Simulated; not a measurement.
# LaRhSi₃: vibrational heat capacity

LaRhSi₃ (space group I4mm, No. 107), with a = 4.215 Å and c = 9.734 Å. The phonons behind the curve were computed with LDA by density-functional perturbation theory on 2 × 2 × 2 wavevectors (a plane-wave cutoff of 420 eV and 16 × 16 × 16 k-points), at the computed lattice constants.

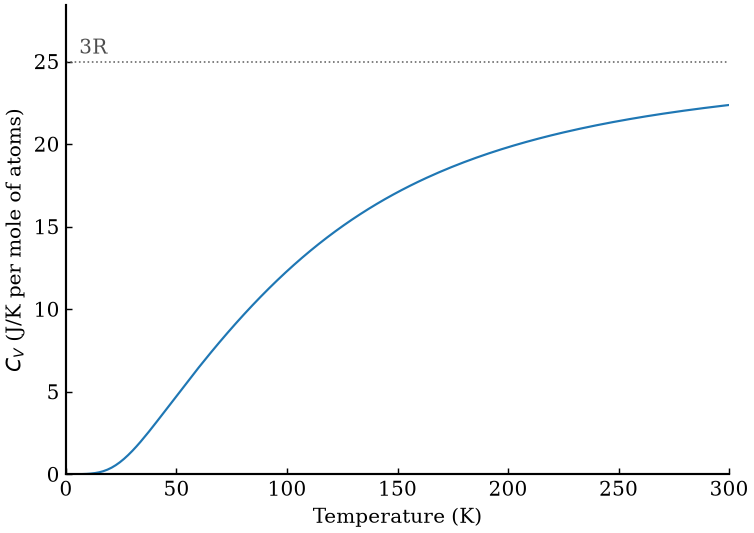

At 300 K the heat capacity is 22.4 J/K per mole of atoms, 90 % of the classical 3R = 24.9. It passes half of the classical value at 101 K. The highest phonon frequency is 414 cm⁻¹, which corresponds to 596 K: far below that temperature the stiffest modes are hardly excited. The calculation is harmonic and at constant volume, so a measured heat capacity at constant pressure lies somewhat higher at high temperature.

The run (DFPT phonons, LDA, LaSi3Rh, 5 atoms, k-mesh 16×16×16, cutoff 420 eV, q-mesh 2×2×2) took 1.7 h on 4 threads of Intel Xeon at 2.50GHz (Skylake/Cascade Lake), shared host.
